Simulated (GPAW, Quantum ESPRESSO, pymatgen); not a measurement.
# MgB2: relaxed cells against the measured structure

The experiment: a structure determination of MgB2 (J. Appl. Chem. USSR, engl. trans. 44 970 1971; from the Crystallography Open Database) gives coordinates of symmetry P6/mmm and, in the standard setting, a = 3.0850 Å, c = 3.5230 Å; the temperature isn't stated. No second independent entry passed a screen for date, conditions and known doubts. An edge of 3.085 Å at 300 K is reported in arxiv:1208.1684. The runs start from another database entry of the same phase, not among these (a = 3.0823 Å, c = 3.5146 Å). The calculations give a static lattice, without the thermal and zero-point expansion that the measured cell holds, so a cell somewhat smaller than measured can be the better one. The base settings aren't converged: a denser mesh moves the PBE edges by up to 0.17 %. How near does each level of theory come, and at what cost?

Program: Quantum ESPRESSO 7.5. Level of theory: plane-wave DFT, scalar-relativistic, without spin-orbit coupling; levels PBE, PBEsol, LDA, rVV10, rev-vdW-DF2 and PBE-D3(BJ), program as each step says. Results are calculated unless marked as measured.

## 1. The starting structure

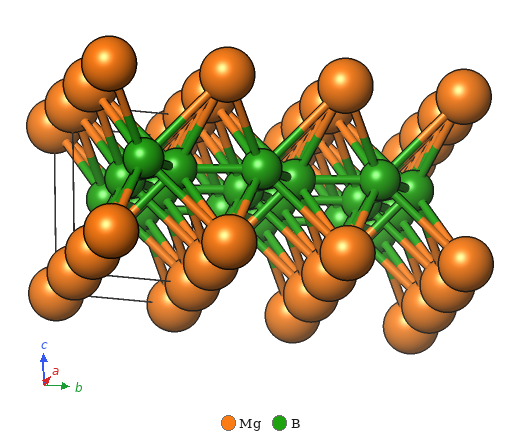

The starting structure, seen slightly off an axis (magnesium orange, boron green). 3×3×1 cells are drawn. Some periodic images of atoms are drawn too.

## 2. PBE, the base run (Quantum ESPRESSO, GBRV 1.5 ultrasoft)

PBE is the base level; it sets the cell against which the other runs are read. The cutoff is 544 eV.

Input file pw.in:

```
&control
  calculation = 'vc-relax'
  pseudo_dir = './'
  outdir = './tmp'
  disk_io = 'none'
  tstress = .true.
  tprnfor = .true.
  forc_conv_thr = 3.89e-04
  etot_conv_thr = 1.0e-4
  nstep = 60
/
&system
  ibrav = 0
  nat = 3
  ntyp = 2
  ecutwfc = 40
  ecutrho = 240
  occupations = 'smearing'
  smearing = 'fd'
  degauss = 0.00367
/
&electrons
  conv_thr = 1.5e-08
  mixing_beta = 0.4
  electron_maxstep = 120
/
&ions
/
&cell
  press_conv_thr = 0.15
/
ATOMIC_SPECIES
  Mg 24.305 mg_pbe_v1.4.uspp.F.UPF
  B 10.810 b_pbe_v1.4.uspp.F.UPF
CELL_PARAMETERS angstrom
  3.08230000 0.00000000 0.00000000
  -1.54115000 2.66935010 0.00000000
  0.00000000 0.00000000 3.51461000
ATOMIC_POSITIONS crystal
  Mg 0.00000000 0.00000000 0.00000000
  B 0.33333333 0.66666667 0.50000000
  B 0.66666667 0.33333333 0.50000000
K_POINTS automatic
  12 12 9 0 0 0
```

The run is started by

```sh
$ OMP_NUM_THREADS=1 mpirun -n 4 pw.x -nk 4 -in pw.in > pw.x.log
```

The program printed:

```text
Program PWSCF v.7.5 starts

     This program is part of the open-source Quantum ESPRESSO suite
     for quantum simulation of materials; please cite
         "P. Giannozzi et al., J. Phys.:Condens. Matter 21 395502 (2009);
         "P. Giannozzi et al., J. Phys.:Condens. Matter 29 465901 (2017);
         "P. Giannozzi et al., J. Chem. Phys. 152 154105 (2020);
          URL
     in publications or presentations arising from this work. More details at

     Parallel version (MPI & OpenMP), running on       4 processor cores
     Number of MPI processes:                 4
     Threads/MPI process:                     1

     MPI processes distributed on     1 nodes
     6102 MiB available memory on the printing compute node when the environment starts

     Current dimensions of program PWSCF are:
     Max number of different atomic species (ntypx) = 10
     Max number of k-points (npk) =  40000
     Max angular momentum in pseudopotentials (lmaxx) =  4
     Message from routine setup:
     using ibrav=0 with symmetry is DISCOURAGED, use correct ibrav instead

     K-points division:     npool     =       4
     Subspace diagonalization in iterative solution of the eigenvalue problem:
     a serial algorithm will be used

     G-vector sticks info
     --------------------
     sticks:   dense  smooth     PW     G-vecs:    dense   smooth      PW
     Sum         559     379    121                12279     6657    1191

     Using Slab Decomposition

     bravais-lattice index     =            0
     lattice parameter (alat)  =       5.8247  a.u.
     unit-cell volume          =     195.1435 (a.u.)^3
     number of atoms/cell      =            3
     number of atomic types    =            2
     number of electrons       =        16.00
     number of Kohn-Sham states=           12
     kinetic-energy cutoff     =      40.0000  Ry
     charge density cutoff     =     240.0000  Ry
     scf convergence threshold =      1.5E-08
     mixing beta               =       0.4000
     number of iterations used =            8  plain     mixing
     energy convergence thresh.=      1.0E-04
     force convergence thresh. =      3.9E-04
     press convergence thresh. =      1.5E-01
     Exchange-correlation=  SLA  PW   PBX  PBC
                           (   1   4   3   4   0   0   0)
     nstep                     =           60

     celldm(1)=   5.824703  celldm(2)=   0.000000  celldm(3)=   0.000000
     celldm(4)=   0.000000  celldm(5)=   0.000000  celldm(6)=   0.000000

     crystal axes: (cart. coord. in units of alat)
               a(1) = (   1.000000   0.000000   0.000000 )
               a(2) = (  -0.500000   0.866025   0.000000 )
               a(3) = (   0.000000   0.000000   1.140256 )

     reciprocal axes: (cart. coord. in units 2 pi/alat)
               b(1) = (  1.000000  0.577350 -0.000000 )
               b(2) = (  0.000000  1.154701  0.000000 )
               b(3) = (  0.000000 -0.000000  0.876996 )

     PseudoPot. # 1 for Mg read from file:
     ./mg_pbe_v1.4.uspp.F.UPF
     Pseudo is Ultrasoft, Zval = 10.0
     Generated by new atomic code, or converted to UPF format
     Using radial grid of  821 points,  7 beta functions with:
                l(1) =   0
                l(2) =   0
                l(3) =   0
                l(4) =   1
                l(5) =   1
                l(6) =   2
                l(7) =   2
     Q(r) pseudized with  8 coefficients,  rinner =    1.200   1.200   1.200
                                                       1.200   1.200

     PseudoPot. # 2 for B  read from file:
     ./b_pbe_v1.4.uspp.F.UPF
     Pseudo is Ultrasoft + core correction, Zval =  3.0
     Generated by new atomic code, or converted to UPF format
     Using radial grid of  781 points,  4 beta functions with:
                l(1) =   0
                l(2) =   0
                l(3) =   1
[...]
Q(r) pseudized with  8 coefficients,  rinner =    1.100   1.100   1.100

     atomic species   valence    mass     pseudopotential
     Mg               10.00    24.30500     Mg( 1.00)
     B                 3.00    10.81000     B ( 1.00)

     24 Sym. Ops., with inversion, found

   Cartesian axes

     site n.     atom                  positions (alat units)
         1        Mg     tau(   1) = (   0.0000000   0.0000000   0.0000000  )
         2        B      tau(   2) = (  -0.0000000   0.5773503   0.5701278  )
         3        B      tau(   3) = (   0.5000000   0.2886751   0.5701278  )

     number of k points=    95  Fermi-Dirac smearing, width (Ry)=  0.0037
     [... k-point list left out ...]

     Dense  grid:    12279 G-vectors     FFT dimensions: (  30,  30,  36)

     Smooth grid:     6657 G-vectors     FFT dimensions: (  24,  24,  27)

     Estimated max dynamical RAM per process >      28.93 MB

     Estimated total dynamical RAM >     106.74 MB

     Initial potential from superposition of free atoms

     starting charge      15.6992, renormalised to      16.0000
     Starting wfcs are   13 randomized atomic wfcs

     total cpu time spent up to now is        0.8 secs

     per-process dynamical memory:    22.6 Mb

     Self-consistent Calculation

     iteration #  1     ecut=    40.00 Ry     beta= 0.40
     Davidson diagonalization with overlap
[...]
number of electrons       =        16.00
     number of Kohn-Sham states=           12
     kinetic-energy cutoff     =      40.0000  Ry
     charge density cutoff     =     240.0000  Ry
     scf convergence threshold =      1.5E-10
     mixing beta               =       0.4000
     number of iterations used =            8  plain     mixing
     press convergence thresh. =      1.5E-01
     Exchange-correlation=  SLA  PW   PBX  PBC
                           (   1   4   3   4   0   0   0)

     celldm(1)=   5.824703  celldm(2)=   0.000000  celldm(3)=   0.000000
     celldm(4)=   0.000000  celldm(5)=   0.000000  celldm(6)=   0.000000

     crystal axes: (cart. coord. in units of alat)
               a(1) = (   0.998027  -0.000000  -0.000000 )
               a(2) = (  -0.499014   0.864317  -0.000000 )
               a(3) = (   0.000000   0.000000   1.140718 )

     reciprocal axes: (cart. coord. in units 2 pi/alat)
               b(1) = (  1.001977  0.578492 -0.000000 )
               b(2) = (  0.000000  1.156983 -0.000000 )
               b(3) = (  0.000000  0.000000  0.876641 )

     PseudoPot. # 1 for Mg read from file:
     ./mg_pbe_v1.4.uspp.F.UPF
     Pseudo is Ultrasoft, Zval = 10.0
     Generated by new atomic code, or converted to UPF format
     Using radial grid of  821 points,  7 beta functions with:
[...]
l(7) =   2
     Q(r) pseudized with  8 coefficients,  rinner =    1.200   1.200   1.200
                                                       1.200   1.200

     PseudoPot. # 2 for B  read from file:
     ./b_pbe_v1.4.uspp.F.UPF
     Pseudo is Ultrasoft + core correction, Zval =  3.0
     Generated by new atomic code, or converted to UPF format
     Using radial grid of  781 points,  4 beta functions with:
                l(1) =   0
                l(2) =   0
                l(3) =   1
                l(4) =   1
     Q(r) pseudized with  8 coefficients,  rinner =    1.100   1.100   1.100

     atomic species   valence    mass     pseudopotential
     Mg               10.00    24.30500     Mg( 1.00)
     B                 3.00    10.81000     B ( 1.00)

     24 Sym. Ops., with inversion, found

   Cartesian axes

     site n.     atom                  positions (alat units)
         1        Mg     tau(   1) = (   0.0000000   0.0000000  -0.0000000  )
         2        B      tau(   2) = (  -0.0000000   0.5762112   0.5703590  )
         3        B      tau(   3) = (   0.4990135   0.2881056   0.5703590  )

     number of k points=    95  Fermi-Dirac smearing, width (Ry)=  0.0037
     [... k-point list left out ...]

     Dense  grid:    12255 G-vectors     FFT dimensions: (  30,  30,  36)

     Smooth grid:     6645 G-vectors     FFT dimensions: (  24,  24,  27)

     Estimated max dynamical RAM per process >      29.07 MB

     Estimated total dynamical RAM >     107.32 MB

     Initial potential from superposition of free atoms

     starting charge      15.6992, renormalised to      16.0000
     Starting wfcs are   13 randomized atomic wfcs

[...]
per-process dynamical memory:    34.5 Mb

     Self-consistent Calculation

[...]
total energy              =    -138.13936545 Ry
[...]
iteration #  7     ecut=    40.00 Ry     beta= 0.40
     Davidson diagonalization with overlap
     ethr =  1.07E-07,  avg # of iterations =  2.0

     total cpu time spent up to now is       14.8 secs

     total energy              =    -138.13936929 Ry
     estimated scf accuracy    <       0.00000465 Ry

     iteration #  8     ecut=    40.00 Ry     beta= 0.40
     Davidson diagonalization with overlap
     ethr =  2.90E-08,  avg # of iterations =  2.0

     total cpu time spent up to now is       15.2 secs

     total energy              =    -138.13937056 Ry
     estimated scf accuracy    <       0.00000040 Ry

     iteration #  9     ecut=    40.00 Ry     beta= 0.40
     Davidson diagonalization with overlap
     ethr =  2.51E-09,  avg # of iterations =  1.0

     total cpu time spent up to now is       15.5 secs

     total energy              =    -138.13937044 Ry
     estimated scf accuracy    <       0.00000022 Ry

     iteration # 10     ecut=    40.00 Ry     beta= 0.40
     Davidson diagonalization with overlap
     ethr =  1.35E-09,  avg # of iterations =  2.0

     total cpu time spent up to now is       15.8 secs

     total energy              =    -138.13937049 Ry
     estimated scf accuracy    <       0.00000001 Ry

     iteration # 11     ecut=    40.00 Ry     beta= 0.40
     Davidson diagonalization with overlap
     ethr =  7.04E-11,  avg # of iterations =  2.0

     total cpu time spent up to now is       16.2 secs

     End of self-consistent calculation
     [... eigenvalues left out ...]
     the Fermi energy is     9.0636 ev

!    total energy              =    -138.13937050 Ry
     estimated scf accuracy    <          3.6E-12 Ry
     smearing contrib. (-TS)   =      -0.00031487 Ry
     internal energy E=F+TS    =    -138.13905563 Ry

     The total energy is F=E-TS. E is the sum of the following terms:
     one-electron contribution =     -88.46737102 Ry
     hartree contribution      =      47.32744544 Ry
     xc contribution           =     -22.95425029 Ry
     ewald contribution        =     -74.04487976 Ry

     convergence has been achieved in  11 iterations

     Forces acting on atoms (cartesian axes, Ry/au):

     atom    1 type  1   force =     0.00000000    0.00000000   -0.00000000
     atom    2 type  2   force =     0.00000000    0.00000000   -0.00000000
     atom    3 type  2   force =    -0.00000000   -0.00000000    0.00000000

     Total force =     0.000000     Total SCF correction =     0.000000

     Computing stress (Cartesian axis) and pressure

          total   stress  (Ry/bohr**3)                   (kbar)     P=        0.03
   0.00000007  -0.00000000   0.00000000            0.01       -0.00        0.00
  -0.00000000   0.00000007   0.00000000           -0.00        0.01        0.00
  -0.00000000   0.00000000   0.00000055           -0.00        0.00        0.08

     Message from routine punch:
     Nothing written, as per user request (disk_io='none')

     [... timings left out ...]
=------------------------------------------------------------------------------=
   JOB DONE.
=------------------------------------------------------------------------------=
```

Wall time 17 s (4 MPI ranks of Arm Neoverse V1, shared host); peak memory 0.27 GiB; 67 s of CPU time.

Relaxation path:

| step | energy less that of the first step (eV) | largest force (eV/Å) | volume (Å³) |
| --- | --- | --- | --- |
| 1 | 0.0000 | 0.0000 | 28.92 |
| 2 | -0.0003 | 0.0000 | 28.83 |
| 3 | -0.0003 | 0.0000 | 28.82 |
| 4 | -0.0003 | 0.0000 | 28.81 |
| 5 | -0.0003 | 0.0000 | 28.81 |
| 6 | -0.0003 | 0.0000 | 28.81 |

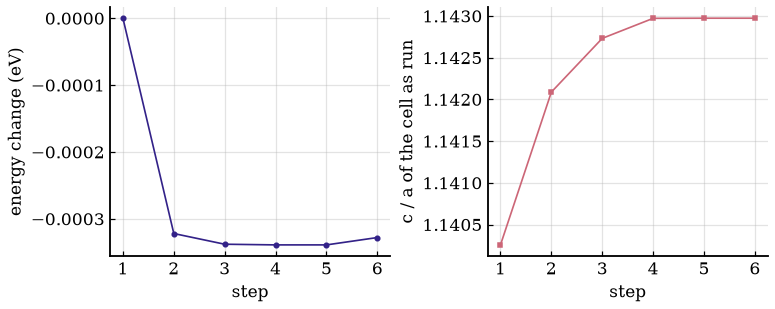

Energy and cell shape along the relaxation.

| conventional cell, symmetrised | before | after | change |
| --- | --- | --- | --- |
| a (Å) | 3.082 | 3.076 | -0.2 % |
| b (Å) | 3.082 | 3.076 | -0.2 % |
| c (Å) | 3.515 | 3.516 | +0.0 % |
| volume (Å³/atom) | 9.64 | 9.60 | -0.4 % |

The relaxed structure:

```
Mg B
1.0
     3.07622    0.00000    0.00000
    -1.53811    2.66408    0.00000
     0.00000    0.00000    3.51603
Mg B
1 2
Direct
  0.00000 0.00000 0.00000
  0.33333 0.66667 0.50000
  0.66667 0.33333 0.50000
```

Quantum ESPRESSO ends a cell relaxation with one calculation on a basis chosen anew, whose energy isn't comparable with those of the walk. The program keeps the symmetry of the start, so no distortion to lower symmetry was tested.

Conventional cell: a = 3.0762 Å (-0.28 %), c = 3.5160 Å (-0.20 %); volume 9.605 Å³ an atom.

PBE: volume error -0.8 %.

## 3. PBEsol

PBEsol weakens the gradient correction of PBE to suit densely packed solids, so it should fall between LDA and PBE.

pw.in, as its differences from that of step 2:

```diff
@@ -32,4 +32,4 @@
 ATOMIC_SPECIES
-  Mg 24.305 mg_pbe_v1.4.uspp.F.UPF
-  B 10.810 b_pbe_v1.4.uspp.F.UPF
+  Mg 24.305 mg_pbesol_v1.4.uspp.F.UPF
+  B 10.810 b_pbesol_v1.4.uspp.F.UPF
 CELL_PARAMETERS angstrom
```

The program printed:

```text
[banner, memory and clock lines left out]
Program PWSCF v.7.5 starts

          URL

     Message from routine setup:
     using ibrav=0 with symmetry is DISCOURAGED, use correct ibrav instead

     G-vector sticks info

     bravais-lattice index     =            0
     lattice parameter (alat)  =       5.8247  a.u.
     unit-cell volume          =     195.1435 (a.u.)^3
     number of atoms/cell      =            3
[...]
0.00000000   0.00000000  -0.00000013            0.00        0.00       -0.02

     Message from routine punch:
     Nothing written, as per user request (disk_io='none')

     [... timings left out ...]
Note: The following floating-point exceptions are signalling: IEEE_UNDERFLOW_FLAG
Note: The following floating-point exceptions are signalling: IEEE_UNDERFLOW_FLAG
Note: The following floating-point exceptions are signalling: IEEE_UNDERFLOW_FLAG
Note: The following floating-point exceptions are signalling: IEEE_UNDERFLOW_FLAG
[key lines of the parts left out:]
!    total energy              =    -137.86147399 Ry
the Fermi energy is     9.1591 ev
convergence has been achieved in  12 iterations
```

The job ended after 19 s (4 MPI ranks; peak memory 0.27 GiB).

Conventional cell: a = 3.0671 Å (-0.58 %), c = 3.4893 Å (-0.96 %); volume 9.476 Å³ an atom.

PBEsol: volume error -2.1 %, against -0.8 % for PBE; the edges move by 0.76 % at most.

## 4. LDA

LDA binds too strongly as a rule, so it should give a small cell.

pw.in, as its differences from that of step 3:

```diff
@@ -32,4 +32,4 @@
 ATOMIC_SPECIES
-  Mg 24.305 mg_pbesol_v1.4.uspp.F.UPF
-  B 10.810 b_pbesol_v1.4.uspp.F.UPF
+  Mg 24.305 mg_lda_v1.4.uspp.F.UPF
+  B 10.810 b_lda_v1.4.uspp.F.UPF
 CELL_PARAMETERS angstrom
```

The program printed:

```text
[banner, memory and clock lines left out]
Program PWSCF v.7.5 starts

          URL

     Message from routine setup:
     using ibrav=0 with symmetry is DISCOURAGED, use correct ibrav instead

     G-vector sticks info

     bravais-lattice index     =            0
     lattice parameter (alat)  =       5.8247  a.u.
     unit-cell volume          =     195.1435 (a.u.)^3
     number of atoms/cell      =            3
[...]
Computing stress (Cartesian axis) and pressure

          total   stress  (Ry/bohr**3)                   (kbar)     P=        0.02
[...]
-0.00000000   0.00000011   0.00000000           -0.00        0.02        0.00
   0.00000000  -0.00000000   0.00000026            0.00       -0.00        0.04

     Message from routine punch:
     Nothing written, as per user request (disk_io='none')

     [... timings left out ...]
Note: The following floating-point exceptions are signalling: IEEE_UNDERFLOW_FLAG
[key lines of the parts left out:]
!    total energy              =    -137.86198757 Ry
the Fermi energy is     9.3093 ev
convergence has been achieved in  11 iterations
```

It took 20 s on 4 MPI ranks; peak memory 0.26 GiB.

Conventional cell: a = 3.0415 Å (-1.41 %), c = 3.4475 Å (-2.14 %); volume 9.206 Å³ an atom.

LDA: volume error -4.9 %, against -0.8 % for PBE; the edges move by 1.95 % at most.

## 5. rVV10

rVV10 joins a stiff exchange to a nonlocal correlation term; it runs on the PBE potentials.

pw.in, as its differences from that of step 4:

```diff
@@ -20,2 +20,3 @@
   degauss = 0.00367
+  input_dft = 'rvv10'
 /
@@ -32,4 +33,4 @@
 ATOMIC_SPECIES
-  Mg 24.305 mg_lda_v1.4.uspp.F.UPF
-  B 10.810 b_lda_v1.4.uspp.F.UPF
+  Mg 24.305 mg_pbe_v1.4.uspp.F.UPF
+  B 10.810 b_pbe_v1.4.uspp.F.UPF
 CELL_PARAMETERS angstrom
```

The program printed:

```text
[banner, memory and clock lines left out]
Program PWSCF v.7.5 starts

          URL

     IMPORTANT: XC functional enforced from input :
     Exchange-correlation= RVV10
                           (   1   4  13   4  26   0   0)
     Any further DFT definition will be discarded
     Please, verify this is what you really want

     Message from routine setup:
     using ibrav=0 with symmetry is DISCOURAGED, use correct ibrav instead

     G-vector sticks info
[...]
Total force =     0.000000     Total SCF correction =     0.000000

     Computing stress (Cartesian axis) and pressure

          total   stress  (Ry/bohr**3)                   (kbar)     P=       -0.04
[...]
0.00000000  -0.00000002   0.00000000            0.00       -0.00        0.00
   0.00000000   0.00000000  -0.00000074            0.00        0.00       -0.11

     Message from routine punch:
     Nothing written, as per user request (disk_io='none')

     [... timings left out ...]
[key lines of the parts left out:]
!    total energy              =    -138.32844333 Ry
the Fermi energy is     9.0815 ev
convergence has been achieved in  11 iterations
```

Run time: 19 s. Hardware: 4 MPI ranks; peak memory 0.33 GiB; 71 s of CPU time.

Conventional cell: a = 3.0820 Å (-0.10 %), c = 3.5150 Å (-0.23 %); volume 9.638 Å³ an atom.

rVV10: volume error -0.4 %, against -0.8 % for PBE; the edges move by 0.19 % at most.

(Continued in part 2 of 2.)

[Logs are printed without paths, hosts, clocks, repeated set-up lines and the standing remarks that a program may print on its own settings, such as how far it seeks lower states.]

[Hosts, paths, dates, database ids (printed as entryN), source tags and the programs' standing remarks are cut or masked in the printed files.]

[Quantum ESPRESSO's closing line is left out.]
